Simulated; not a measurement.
# Na on BN (001), part 2 of 3

Aim: for BN, cut and relax a (001) slab, then compare the adsorption sites of Na.

DFT PBE+D3(BJ), scalar-relativistic, plane waves, PAW. Earlier steps stand in the parts before.

### 4 Na at the top (B) site

With the adsorbate the run is spin-polarised.

Input file input.yaml:

```yaml
crystal:
  lattice:
    - [5.0128762177, 0.0, 0.0]
    - [-2.5064381088, 4.3412781505, 0.0]
    - [0.0, 0.0, 28.9252735792]
  atoms:
    - { symbol: B, position: [0.3333333333, 0.1666666667, 0.2938606606] }
    - { symbol: B, position: [0.3333333333, 0.6666666667, 0.2938606606] }
    - { symbol: B, position: [0.8333333333, 0.1666666667, 0.2938606606] }
    - { symbol: B, position: [0.8333333333, 0.6666666667, 0.2938606606] }
    - { symbol: "N", position: [0.1666666667, 0.3333333333, 0.2938606606] }
    - { symbol: "N", position: [0.1666666667, 0.8333333333, 0.2938606606] }
    - { symbol: "N", position: [0.6666666667, 0.3333333333, 0.2938606606] }
    - { symbol: "N", position: [0.6666666667, 0.8333333333, 0.2938606606] }
    - { symbol: B, position: [0.1666666667, 0.3333333333, 0.4082389919] }
    - { symbol: B, position: [0.1666666667, 0.8333333333, 0.4082389919] }
    - { symbol: B, position: [0.6666666667, 0.3333333333, 0.4082389919] }
    - { symbol: B, position: [0.6666666667, 0.8333333333, 0.4082389919] }
    - { symbol: "N", position: [0.3333333333, 0.1666666667, 0.4082389919] }
    - { symbol: "N", position: [0.3333333333, 0.6666666667, 0.4082389919] }
    - { symbol: "N", position: [0.8333333333, 0.1666666667, 0.4082389919] }
    - { symbol: "N", position: [0.8333333333, 0.6666666667, 0.4082389919] }
    - { symbol: B, position: [0.3333333333, 0.1666666667, 0.5226173233] }
    - { symbol: B, position: [0.3333333333, 0.6666666667, 0.5226173233] }
    - { symbol: B, position: [0.8333333333, 0.1666666667, 0.5226173233] }
    - { symbol: B, position: [0.8333333333, 0.6666666667, 0.5226173233] }
    - { symbol: "N", position: [0.1666666667, 0.3333333333, 0.5226173233] }
    - { symbol: "N", position: [0.1666666667, 0.8333333333, 0.5226173233] }
    - { symbol: "N", position: [0.6666666667, 0.3333333333, 0.5226173233] }
    - { symbol: "N", position: [0.6666666667, 0.8333333333, 0.5226173233] }
    - { symbol: B, position: [0.1666666667, 0.3333333333, 0.6369956546] }
    - { symbol: B, position: [0.1666666667, 0.8333333333, 0.6369956546] }
    - { symbol: B, position: [0.6666666667, 0.3333333333, 0.6369956546] }
    - { symbol: B, position: [0.6666666667, 0.8333333333, 0.6369956546] }
    - { symbol: "N", position: [0.3333333333, 0.1666666667, 0.6369956546] }
    - { symbol: "N", position: [0.3333333333, 0.6666666667, 0.6369956546] }
    - { symbol: "N", position: [0.8333333333, 0.1666666667, 0.6369956546] }
    - { symbol: "N", position: [0.8333333333, 0.6666666667, 0.6369956546] }
    - { symbol: Na, position: [0.1666666667, 0.3333333333, 0.7234252606], spin: 1.0 }
basis:
  ecutwfc: 420
kpoints:
  mp_grid: { grid: [6, 6, 1] }
hamiltonian:
  xc: pbe
  dispersion: d3bj
scf:
  occupations: { method: gaussian, width: 0.05 }
output:
  forces: true
  eigenvalues: true
  populations: true
  write_density: true
  write_potential: true
  elf: true
  volumetric_format: npy
magnetization:
  spin_polarized: true
relax:
  adjacent_minimum: "off"
  f_tol: 0.03
  max_steps: 70
  constraints: [{ sites: [0, 1, 2, 3, 4, 5, 6, 7, 8, 9, 10, 11, 12, 13, 14, 15] }]
efield:
  axis: 3
  dipole_correction: true
  ramp_width: 0.04
```

Command:

```sh
dft run input.yaml --threads 4 --pin off --max-ram 10240MiB --backend cpu --events-out ev --progress --plain --runs-dir out
```

The program printed:

```text
Warning: RAYON_NUM_THREADS=4 ignored (pool sized by the plan → 4); use --threads N
Engine: dft, x86_64-unknown-linux-gnu
Pseudopotentials: kind: paw
Pseudopotential: B, paw, valence charge 3, recommended cutoff 420 eV (normal), B.paw
Pseudopotential: N, paw, valence charge 5, recommended cutoff 420 eV (normal), N.paw
Pseudopotential: Na, paw, valence charge 9, recommended cutoff 420 eV (normal), Na.paw
Functional definition: PBE
  parameter kappa = 0.804
  parameter beta = 0.06672455060314922
  exchange = pbe_x(kappa = kappa, mu = beta*pi^2/3)
  correlation = pbe_c(beta = beta)
Crystal: 33 atoms, lattice volume = 629.480 Å³
Basis set: ecut = 420 eV, 12391 PW (Γ), exchange–correlation on 72×72×400 points (8 copies of the dense FFT grid, shifted against one another)
Bands: 102, of which v1, the nominal top of the filled ones, is band 69 counted from 1 (68 counted from 0)
Symmetry: 6 space group operations
k-points: 7 of 36 (time reversal used)
Non-local potential: B, projectors of the file, l = 0: 2, l = 1: 2, l = 2: 1
Non-local potential: N, projectors of the file, l = 0: 2, l = 1: 2, l = 2: 1
Non-local potential: Na, projectors of the file, l = 0: 3, l = 1: 2, l = 2: 1
PAW form: soft (Blöchl's): semilocal exchange-correlation on the pseudo side does not see the compensation charge
PAW one-centre angular grid: B, 110 points (default); XC on 64 Gauss nodes
PAW one-centre angular grid: N, 110 points (default); XC on 64 Gauss nodes
PAW one-centre angular grid: Na, 110 points (default); XC on 64 Gauss nodes
Starting moments: Σ|m| = 1 μB on 1 of 33 sites
Initial wavefunctions: pseudopotential atomic-orbital guess
Functional: x = pbe(κ = 0.804, μ = 0.2195149727645171), c = pbe(β = 0.06672455060314922)
SCF iter   1: F=—  HF=-10196.659749 eV  |F-HF|=—  |Δ(HF+E_count)|=         —  Δρ=5.87e-2 (↑5.87e-2 ↓5.82e-2)  dr2=8.73e1  dr2_m=1.69e0  M=0.029 μB ∫|m|=0.083 μB  β_m=0.30  ethr=3.10e-3  p=-0.000 e·Å  D=-5.12e-7 V/Å  ΔV_dip=0.00 eV  dr2_dipole=1.36e0  V_vac-E_F(+/−)=5.23/5.23 eV  ⟨swp⟩=8.5  Hψ=7870  notcnv=0  defer=126
efield: sawtooth ramp at fractional position 0.9886 (placed from the atoms, in the widest stretch of the axis that holds none; the zero of the levels goes with the place), width 0.0400; the density the first Hamiltonian is built on has a dipole p = -0.000 e·Å; the dipole correction subtracts the counter field D = -5.12e-7 V/Å, which shifts the + side's vacuum level by +0.00 eV against the − side's; the planar-averaged density in the ramp window peaks in size at 2.5e-6 e/Å³
preconditioner: auto → Resta (q_TF=auto, 2.116 Å⁻¹)  ε∞=2.0  [insulator: Δε(μ)=0.065 eV  Ē_g=16.433 eV  σ=0.050 eV  W_gap=0.59  n_scr=108 (ndim 8)  ℏωp=16.4 eV  f_vac=0.475  D(μ)=5.68/eV (n_scr^D=10)  ε∞_Penn≈2.0  vacuum switching on, ρ_ref=2.0e-2 e/Å³]
spin=Collinear: Resta preconditioning applied to the charge; magnetization (m = ρ↑ − ρ↓) channel mixes plain (no charge-response kernel on spin).
SCF iter   2: F=—  HF=-10174.780158 eV  |F-HF|=—  |Δ(HF+E_count)|=    2.19e1  Δρ=3.04e-2 (↑3.04e-2 ↓3.04e-2)  dr2=1.97e1  dr2_m=8.52e-1  M=0.056 μB ∫|m|=0.083 μB  β_m=0.30  ethr=3.10e-3  p=0.640 e·Å  D=1.84e-1 V/Å  ΔV_dip=-5.32 eV  dr2_dipole=7.93e-1  V_vac-E_F(+/−)=1.77/7.08 eV  ⟨swp⟩=4.7  Hψ=2793  notcnv=0  defer=362  κ⁻¹=1.0e0(r=1)
SCF iter   3: F=—  HF=-10169.526678 eV  |F-HF|=—  |Δ(HF+E_count)|=    5.25e0  Δρ=1.82e-2 (↑1.82e-2 ↓1.82e-2)  dr2=4.94e0  dr2_m=4.33e-1  M=0.072 μB ∫|m|=0.088 μB  β_m=0.30  ethr=3.10e-3  p=0.105 e·Å  D=3.02e-2 V/Å  ΔV_dip=-0.87 eV  dr2_dipole=1.07e-1  V_vac-E_F(+/−)=3.02/3.89 eV  ⟨swp⟩=3.2  Hψ=2608  notcnv=0  defer=377  κ⁻¹=1.1e-1(r=2)
SCF iter   4: F=—  HF=-10168.308412 eV  |F-HF|=—  |Δ(HF+E_count)|=    1.22e0  Δρ=1.03e-2 (↑1.03e-2 ↓1.01e-2)  dr2=2.57e0  dr2_m=2.19e-1  M=0.114 μB ∫|m|=0.121 μB  β_m=0.30  ethr=3.10e-3  p=-0.200 e·Å  D=-5.75e-2 V/Å  ΔV_dip=1.66 eV  dr2_dipole=6.12e-1  V_vac-E_F(+/−)=3.87/2.21 eV  ⟨swp⟩=3.5  Hψ=2381  notcnv=0  defer=360  κ⁻¹=4.5e-3(r=3)
[... 90 lines left out ...]
  atom  29  N      0.00159229    -0.00091931    -0.00431778
  atom  30  N      0.00000000     0.00183861    -0.00431778
  atom  31  N     -0.00159229    -0.00091931    -0.00431778
  atom  32  N     -0.00000000     0.00000000     0.00622594
  atom  33  Na    -0.00000000    -0.00000000    -0.00391890
  max |Σ_I F_I| component: 5.51e-5 eV/Å
--- Band table (eV; the first three rows and the last of 14) ---
[... 4 lines left out ...]
--- Relaxed structure (10 steps of the walk, 10 accepted, 0 SCFs on fresh bases) ---
  F+E_penalty+E_count = -10168.72658552 eV   max|allowed force component| = 2.709e-2 eV/Å
  atoms:
    - { symbol: B, position: [0.33333333333333326, 0.16666666666666669, 0.2938606606] }
    - { symbol: B, position: [0.3333333333333333, 0.6666666666666666, 0.2938606606] }
    - { symbol: B, position: [0.8333333333333334, 0.16666666666666669, 0.2938606606] }
    - { symbol: B, position: [0.8333333333333334, 0.6666666666666666, 0.2938606606] }
    - { symbol: N, position: [0.16666666666666666, 0.3333333333333333, 0.2938606606] }
    - { symbol: N, position: [0.1666666666666666, 0.8333333333333334, 0.2938606606] }
    - { symbol: N, position: [0.6666666666666666, 0.3333333333333333, 0.2938606606] }
    - { symbol: N, position: [0.6666666666666665, 0.8333333333333333, 0.2938606606] }
    - { symbol: B, position: [0.16666666666666666, 0.3333333333333333, 0.4082389919] }
    - { symbol: B, position: [0.1666666666666666, 0.8333333333333334, 0.4082389919] }
    - { symbol: B, position: [0.6666666666666666, 0.3333333333333333, 0.4082389919] }
    - { symbol: B, position: [0.6666666666666665, 0.8333333333333333, 0.4082389919] }
    - { symbol: N, position: [0.33333333333333326, 0.16666666666666669, 0.4082389919] }
    - { symbol: N, position: [0.3333333333333333, 0.6666666666666666, 0.4082389919] }
    - { symbol: N, position: [0.8333333333333334, 0.16666666666666669, 0.4082389919] }
    - { symbol: N, position: [0.8333333333333334, 0.6666666666666666, 0.4082389919] }
    - { symbol: B, position: [0.3333371283241668, 0.16666287167583319, 0.5226491446433339] }
    - { symbol: B, position: [0.3333371283241668, 0.6666742566483337, 0.5226491446433339] }
    - { symbol: B, position: [0.8333257433516663, 0.16666287167583319, 0.5226491446433339] }
    - { symbol: B, position: [0.8333333333333334, 0.6666666666666666, 0.522654029578128] }
    - { symbol: N, position: [0.16666666666666666, 0.3333333333333333, 0.5226568776056225] }
    - { symbol: N, position: [0.1666664533013391, 0.8333332266506696, 0.5226464164188376] }
    - { symbol: N, position: [0.6666667733493304, 0.33333354669866083, 0.5226464164188376] }
    - { symbol: N, position: [0.6666667733493302, 0.8333332266506694, 0.5226464164188376] }
    - { symbol: B, position: [0.16666666666666666, 0.3333333333333333, 0.6374934352059809] }
    - { symbol: B, position: [0.16655786687822, 0.83327893343911, 0.6379258577524058] }
    - { symbol: B, position: [0.66672106656089, 0.33344213312177995, 0.6379258577524058] }
    - { symbol: B, position: [0.6667210665608899, 0.8332789334391101, 0.6379258577524058] }
    - { symbol: N, position: [0.33331921713560725, 0.16668078286439272, 0.6378246678372695] }
    - { symbol: N, position: [0.3333192171356073, 0.6666384342712147, 0.6378246678372695] }
    - { symbol: N, position: [0.8333615657287853, 0.1666807828643927, 0.6378246678372695] }
    - { symbol: N, position: [0.8333333333333334, 0.6666666666666666, 0.6378602659461101] }
    - { symbol: Na, position: [0.16666666666666666, 0.3333333333333333, 0.7630784323825313] }
--- Löwdin populations: 33 sites ---
  site symbol       q [e]    m [muB]
     0      B      2.5898     0.0000
     1      B      2.5898     0.0000
     2      B      2.5898     0.0000
     3      B      2.5898     0.0000
     4      N      5.3447     0.0000
     5      N      5.3447    -0.0000
     6      N      5.3447    -0.0000
     7      N      5.3447    -0.0000
     8      B      2.6042     0.0000
     9      B      2.6042     0.0000
    10      B      2.6042     0.0000
    11      B      2.6042     0.0000
    12      N      5.3385     0.0000
    13      N      5.3385     0.0000
    14      N      5.3385     0.0000
    15      N      5.3385     0.0000
    16      B      2.6043     0.0000
    17      B      2.6043     0.0000
    18      B      2.6043     0.0000
    19      B      2.6041     0.0000
    20      N      5.3386     0.0000
    21      N      5.3385     0.0000
    22      N      5.3385     0.0000
    23      N      5.3385     0.0000
    24      B      2.6124     0.0000
    25      B      2.5956     0.0000
    26      B      2.5956     0.0000
    27      B      2.5956     0.0000
    28      N      5.3437     0.0001
    29      N      5.3437     0.0001
    30      N      5.3437     0.0001
    31      N      5.3422     0.0001
    32     Na      8.9501     0.0233
  spilling = 0.007281 (of n_electrons = 137.000000)
```

It took 4.3 min on 4 threads of Intel Xeon 6975P-C (Granite Rapids), shared host; peak memory 2 GiB.

The steps of the relaxation:

```csv
step,energy from step 1 (eV/cell),largest force component (eV/Å)
1,0.0000,0.9514
2,-0.1683,0.5341
3,-0.2639,0.4822
4,-0.4261,1.0601
5,-0.5920,0.3784
6,-0.6271,0.1973
7,-0.6386,0.0280
8,-0.6386,0.0280
9,-0.6395,0.0074
10,-0.6397,0.0271
```

Step 1 is the start.

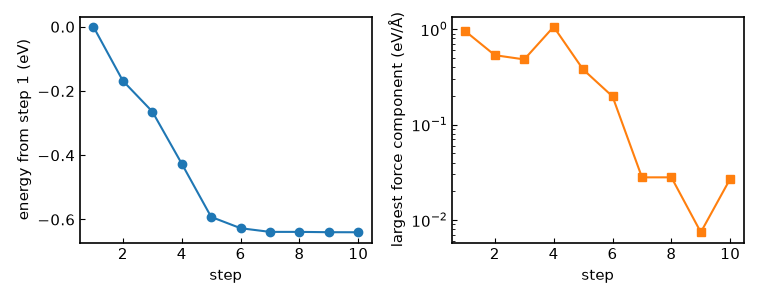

Energy and largest force along the relaxation.

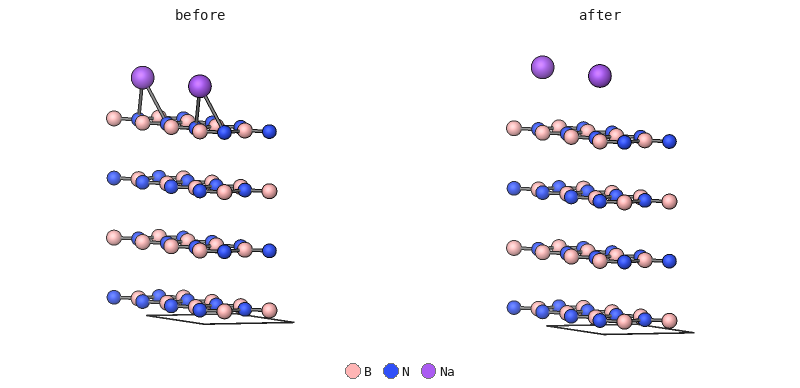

The structure before (left) and after (right) the relaxation, drawn at the same scale.

This gives work function 3.09 eV (top face), 2.63 eV (bottom face); dipole along +c -0.055 e·Å per cell.

Site by site:

```
atom  Löwdin electrons
  B1              2.59
  B2              2.59
  B3              2.59
  B4              2.59
  N5              5.34
  N6              5.34
  N7              5.34
  N8              5.34
  B9              2.60
 B10              2.60
 B11              2.60
 B12              2.60
 N13              5.34
 N14              5.34
 N15              5.34
 N16              5.34
 B17              2.60
 B18              2.60
 B19              2.60
 B20              2.60
 N21              5.34
 N22              5.34
 N23              5.34
 N24              5.34
 B25              2.61
 B26              2.60
 B27              2.60
 B28              2.60
 N29              5.34
 N30              5.34
 N31              5.34
 N32              5.34
Na33              8.95
```

The Löwdin counts miss 1.00 of the 137 electrons, which the atomic orbitals do not span, so they are no charges.

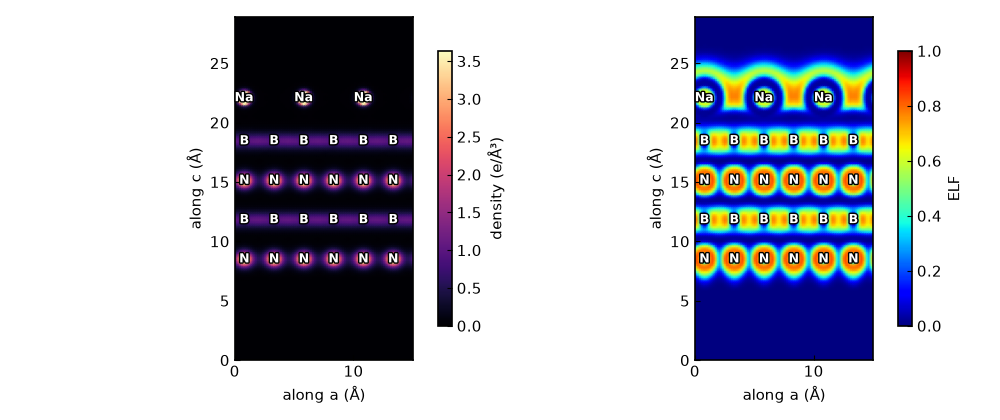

Density (left) and ELF (right) in a lattice plane of the grid's cell (edges 5.01 and 28.93 Å, at 0.333 of the third edge), which holds N and B and Na. Only atoms in the plane are labelled; the density scale stops at 3.64 e/Å³. Both are smooth fields of the valence electrons: close to the nuclei they are not physical.

Outside the cores ELF peaks at 0.92 on the N–B line, 0.7 Å from N.

(Continued in part 3 of 3.)
